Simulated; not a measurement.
**GaN: response to strain**

Aim: deform GaN (equal xx and yy strain of +1 %) and compute stress, forces and field gradients with LAPW, PAW and all-electron datasets made for the crystal.

Method: DFT PBEsol, scalar-relativistic.

### 1 The system as given

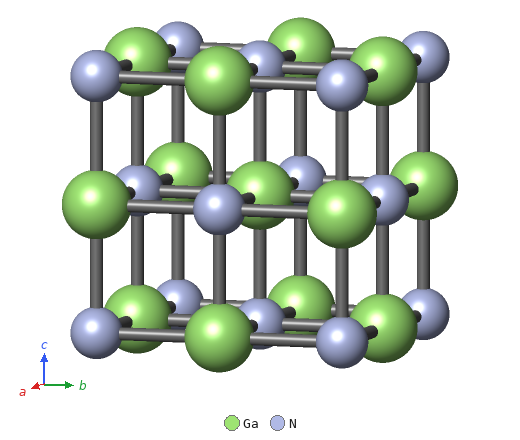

Start, viewed slightly off an axis; gallium green, nitrogen light blue. Atoms on the faces are drawn again on the opposite ones. The cell drawn here is the conventional one.

As a file:

```
CELL_PARAMETERS angstrom
0.00000 1.99250 1.99250
1.99250 0.00000 1.99250
1.99250 1.99250 0.00000
ATOMIC_POSITIONS crystal
Ga 0.50000 0.50000 0.50000
N 0.00000 0.00000 0.00000
```

Atoms are numbered in the order of the input: Ga1, N2.

### 2 The deformed structure

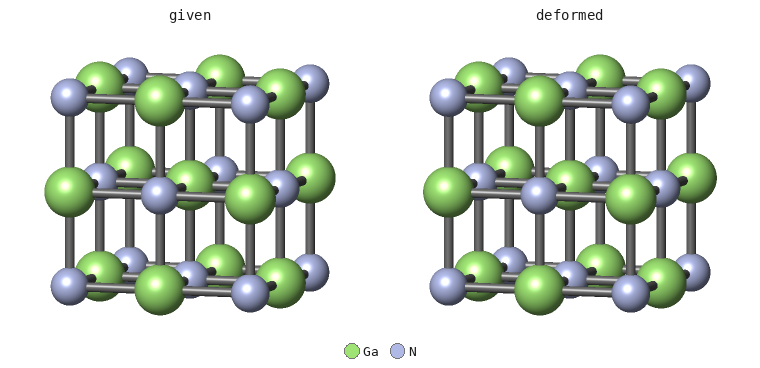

Given and deformed, at one scale.

Space group Fm-3m before, I4/mmm after.

### 3 LAPW, all electrons

Input file input.yaml:

```yaml
crystal:
  lattice:
    - [0.0, 2.012425, 1.9925]
    - [2.012425, 0.0, 1.9925]
    - [2.012425, 2.012425, 0.0]
  atoms:
    - { symbol: Ga, position: [0.5, 0.5, 0.5] }
    - { symbol: "N", position: [0.0, 0.0, 0.0] }
kpoints:
  mp_grid: { grid: [13, 13, 13] }
  band_path:
    path:
      - [0.0, 0.0, 0.0]
      - [0.0, 0.5, 0.5]
      - [0.25, 0.75, 0.5]
      - [0.0, 0.5, 0.0]
      - [0.0, 0.0, 0.0]
      - [0.5, 0.5, 0.0]
      - [0.3775125, 0.6224875, 0.0]
      - [-0.3775125, 0.3775125, 0.0]
      - [0.0, 0.0, 0.0]
    npoints: 5
scf:
  occupations: { method: fermi_dirac, width: 0.02 }
hamiltonian:
  xc: pbesol
  pseudopotentials: { kind: all_electron, lapw: { basis_error: 0.001 } }
output:
  forces: true
  stress: true
  eigenvalues: true
```

The run is started by

```console
> dft run input.yaml --threads 1 --pin off --max-ram 3072MiB --backend cpu --events-out ev --progress --plain --runs-dir out
```

Standard output, shortened:

```text
LAPW: plane waves up to 10.286 Å⁻¹, error target 1.0e-3 eV per atom; small_component_spin mean_spin; N in spheres of 0.877 Å, 7 of its electrons in bands, Dirac shells []; Ga in spheres of 1.115 Å, 21 of its electrons in bands, Dirac shells []
[...]
Pseudopotentials: kind: all_electron
Pseudopotential: Ga, LAPW, valence charge 21, Koelling and Harmon's equation, gaussian nucleus
Pseudopotential: N, LAPW, valence charge 7, Koelling and Harmon's equation, gaussian nucleus
Functional definition: PBEsol
[...]
Crystal: 2 atoms, lattice volume = 16.139 Å³
Basis set: ecut = 403.09255976918644 eV, 299 PW (Γ), exchange–correlation at level 2
Bands: 18, of which v1, the nominal top of the filled ones, is band 14 counted from 1 (13 counted from 0)
Symmetry: 16 space group operations
Space group: I4/mmm (ITA 139), of the structure as read, at distance tolerance 2.5e-5 Å
k-points: 196 of 2197
[...]
SCF iter   1: F=—  HF=-54346.539870 eV  |F-HF|=—  |Δ(HF+E_count)|=         —  Δρ=1.55e-1  dr2=4.02e0  ethr=1.44e-2  ⟨swp⟩=2.0  Hψ=22825  notcnv=0
[...]
the basis was enlarged: its passes take 105.9 KiB over the memory plan, 1 of 1 planned eigensolver slots
[...]
SCF iter   7: F=-54344.611154 eV  HF=-54344.611154 eV  |F-HF|=1.24e-9  |Δ(HF+E_count)|=   8.57e-7  Δρ=9.39e-6  dr2=7.00e-9  ethr=3.49e-9  ⟨swp⟩=2.1  Hψ=9821  notcnv=0
[...]
NSCF: frozen V_eff on 41 k-points
SCF converged after 7 iterations
Free energy (F): -54344.611154 eV
[...]
E sigma→0 (E₀):  -54344.611154 eV
Fermi energy:    19.378465 eV
[...]
--- Forces (eV/Å), atoms counted from 1 ---
  atom   1  Ga     0.00000000    -0.00000000    -0.00000000
  atom   2  N     -0.00000000    -0.00000000     0.00000000
[...]
--- Stress (GPa, compression-positive) ---
       48.285229       0.000000       0.000000
        0.000000      48.285229       0.000000
        0.000000       0.000000      52.882497
  P = ⅓ Tr σ = 49.8177 GPa (498.177 kbar)
--- Band table (eV; the first three rows and the last of 196) ---
  k-point 0: bands = ["-354.8608", "-123.7917", "-74.7169", "-74.7169", "-74.7073", "-0.4677", "4.4509", "4.4509", "4.4629", "4.5918", "4.6074", "17.7649", "17.8591", "17.8591", "22.7317", "33.9207", "33.9207", "33.9995"]
[...]
```

It took 14 s on 1 thread of Intel Xeon 6975P-C (Granite Rapids), shared host; peak memory 0.58 GiB.

This run gives: pressure 49.82 GPa; gap 1.48 eV.

### 4 PAW on the default files

Input file input.yaml:

```yaml
crystal:
  lattice:
    - [0.0, 2.012425, 1.9925]
    - [2.012425, 0.0, 1.9925]
    - [2.012425, 2.012425, 0.0]
  atoms:
    - { symbol: Ga, position: [0.5, 0.5, 0.5] }
    - { symbol: "N", position: [0.0, 0.0, 0.0] }
kpoints:
  mp_grid: { grid: [13, 13, 13] }
scf:
  occupations: { method: fermi_dirac, width: 0.02 }
hamiltonian:
  xc: pbesol
  pseudopotentials: { kind: paw }
output:
  forces: true
  stress: true
  eigenvalues: true
  efg: { contact_densities: true }
```

The run is started by

```console
> dft run input.yaml --threads 1 --pin off --max-ram 3072MiB --backend cpu --events-out ev --progress --plain --runs-dir out
```

Standard output, shortened:

```text
[...]
Pseudopotentials: kind: paw
Pseudopotential: Ga, paw, valence charge 13, recommended cutoff 420 eV (normal)
Pseudopotential: N, paw, valence charge 5, recommended cutoff 420 eV (normal)
Functional definition: PBEsol
[...]
Crystal: 2 atoms, lattice volume = 16.139 Å³
Basis set: ecut = 420 eV, 331 PW (Γ), exchange–correlation on 40×40×40 points (8 copies of the dense FFT grid, shifted against one another)
Bands: 13, of which v1, the nominal top of the filled ones, is band 9 counted from 1 (8 counted from 0)
Symmetry: 16 space group operations
Space group: I4/mmm (ITA 139), of the structure as read, at distance tolerance 2.5e-5 Å
k-points: 196 of 2197
[...]
SCF iter   1: F=—  HF=-4121.644838 eV  |F-HF|=—  |Δ(HF+E_count)|=         —  Δρ=1.61e-2  dr2=3.48e-2  ethr=1.77e-3  ⟨swp⟩=4.6  Hψ=13027  notcnv=0
[...]
Fermi energy:    16.880116 eV
[...]
--- Forces (eV/Å), atoms counted from 1 ---
  atom   1  Ga     0.00000000     0.00000000     0.00000000
  atom   2  N     -0.00000000     0.00000000     0.00000000
[...]
--- Stress (GPa, compression-positive) ---
       48.158519       0.000000       0.000000
        0.000000      48.158519       0.000000
        0.000000       0.000000      52.760542
  P = ⅓ Tr σ = 49.6925 GPa (496.925 kbar)
--- PAW observables at the nuclei: V_zz in 10²¹ V/m², potentials from the cell's mean, atoms counted from 1 ---
  atom   1  Ga V_zz =    -1.040639   η = 0.0000   by run symmetry: allowed
            electrostatic potential = -4141.170948 V   contact ρ = 187020.097907 e/Å³
  atom   2  N  V_zz =    +0.047877   η = 0.0000   by run symmetry: allowed
            electrostatic potential = -525.091510 V   contact ρ = 1403.860951 e/Å³
--- Band table (eV; the first three rows and the last of 196) ---
  k-point 0: bands = ["-2.9668", "1.9680", "1.9680", "1.9796", "2.1090", "2.1252", "15.2621", "15.3562", "15.3562", "20.2097", "31.4325", "31.4325", "31.5108"]
[...]
```

Run time: 2.2 s. Hardware: 1 thread of Intel Xeon 6975P-C (Granite Rapids), shared host; peak memory 0.43 GiB.

In short: pressure 49.69 GPa; gap on the k mesh 1.59 eV (an odd mesh misses the zone boundary); Vzz Ga1 -1.04 (η = 0.00), N2 0.05 (η = 0.00) (10²¹ V/m²).

### 5 Datasets made for this crystal

input.yaml, as its differences from that of step 4:

```diff
@@ -14,3 +14,3 @@
   xc: pbesol
-  pseudopotentials: { kind: paw }
+  pseudopotentials: { kind: all_electron, datasets: crystal }
 output:
```

The run is started by

```console
> dft run input.yaml --threads 1 --pin off --max-ram 3072MiB --backend cpu --events-out ev --progress --plain --runs-dir out
```

Standard output, shortened:

```text
[...]
Pseudopotentials: kind: all_electron
Pseudopotential: Ga, paw, valence charge 21, recommended cutoff 460 eV (normal), Koelling and Harmon's equation, gaussian nucleus
Pseudopotential: N, paw, valence charge 5, recommended cutoff 460 eV (normal), Koelling and Harmon's equation, gaussian nucleus
Functional definition: PBEsol
[...]
Crystal: 2 atoms, lattice volume = 16.139 Å³
Basis set: ecut = 460 eV, 339 PW (Γ), exchange–correlation on 40×40×40 points (8 copies of the dense FFT grid, shifted against one another)
Bands: 13, of which v1, the nominal top of the filled ones, is band 9 counted from 1 (8 counted from 0)
Symmetry: 16 space group operations
Space group: I4/mmm (ITA 139), of the structure as read, at distance tolerance 2.5e-5 Å
k-points: 196 of 2197
[...]
  atom   1  Ga     0.00000000     0.00000000     0.00000000
  atom   2  N     -0.00000000     0.00000000     0.00000000
[...]
--- Stress (GPa, compression-positive) ---
       48.282453       0.000000       0.000000
        0.000000      48.282453       0.000000
        0.000000       0.000000      52.879547
  P = ⅓ Tr σ = 49.8148 GPa (498.148 kbar)
  It holds what live shells' own plane waves past their cutoff add
--- PAW observables at the nuclei: V_zz in 10²¹ V/m², potentials from the cell's mean, atoms counted from 1 ---
  atom   1  Ga V_zz =    -1.018786   η = 0.0000   by run symmetry: allowed
            electrostatic potential = -4139.280201 V   contact ρ = 187087.999442 e/Å³
  atom   2  N  V_zz =    +0.034962   η = 0.0000   by run symmetry: allowed
            electrostatic potential = -524.284961 V   contact ρ = 1404.099339 e/Å³
--- Band table (eV; the first three rows and the last of 196) ---
  k-point 0: bands = ["-0.4677", "4.4510", "4.4510", "4.4631", "4.5918", "4.6071", "17.7648", "17.8590", "17.8590", "22.7318", "33.9207"]
[...]
```

Wall time 11 s (1 thread of Intel Xeon 6975P-C (Granite Rapids), shared host); peak memory 0.7 GiB.

In short: pressure 49.81 GPa; gap on the k mesh 1.59 eV (an odd mesh misses the zone boundary); Vzz Ga1 -1.02 (η = 0.00), N2 0.03 (η = 0.00) (10²¹ V/m²).

### 6 Stress and forces compared

Stress (GPa, compression positive):

```csv
method,xx,yy,zz,yz,xz,xy
LAPW,48.29,48.29,52.88,0.00,0.00,0.00
PAW,48.16,48.16,52.76,0.00,0.00,0.00
crystal datasets,48.28,48.28,52.88,0.00,0.00,0.00
```

| method | pressure (GPa) | gap on the k mesh (eV) | Vzz Ga1 (10²¹ V/m²) | Vzz N2 (10²¹ V/m²) | SCF cycles, all passes |
| --- | --- | --- | --- | --- | --- |
| LAPW | 49.82 | 1.59 | – | – | 7 |
| PAW | 49.69 | 1.59 | -1.04 | 0.05 | 6 |
| crystal datasets | 49.81 | 1.59 | -1.02 | 0.03 | 8 |

### 7 Outcome

| quantity | value |
| --- | --- |
| pressure | LAPW 49.82, PAW 49.69, crystal datasets 49.81 GPa |
| largest shear or deviatoric stress (LAPW) | 3.06 GPa |

The largest part of the stress beyond the pressure is 3.06 GPa in size, in the zz component; the atoms are carried along and not relaxed. No run of the undeformed cell stands beside it, so the pressure holds what the given cell had before the change. PAW: stress within 0.13 GPa of LAPW. Crystal datasets: stress within 0.01 GPa of LAPW.
